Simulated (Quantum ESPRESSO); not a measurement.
# CrCl₃: crystal structure

CrCl₃ in the trigonal space group R3̄, a = 5.932 Å and c = 17.300 Å. The picture shows the structure after relaxing cell and atoms with vdW-DF2 in Quantum ESPRESSO.

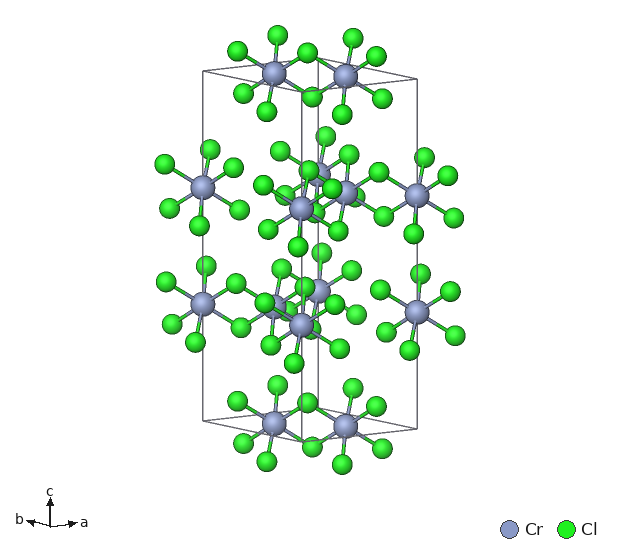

Thin lines mark the conventional cell. Atoms beyond the cell are drawn where they complete the neighbours of those inside.

## Questions

1. By how many Cl atoms is Cr surrounded, and in which shape?
2. And seen from Cl: to which atoms is it bound?
3. Which formula do these two numbers give?

## Answers

1. Six Cl, at the corners of an octahedron, 2.34–2.35 Å away.
2. To two Cr.
3. Each Cr has 6 bonds to Cl and each Cl has 2 to Cr, so there are 6/2 = 3 Cl for each Cr: CrCl₃.

Cost of the run (Quantum ESPRESSO's pw.x, cell relaxation, rev-vdW-DF2, spin-polarised, CrCl3, 8 atoms, k-mesh 3×3×3, cutoff 612.3 eV): 23 min of wall time on 4 MPI ranks of Arm Neoverse V1, shared host.

[This study's Quantum ESPRESSO runs used version 7.5.]
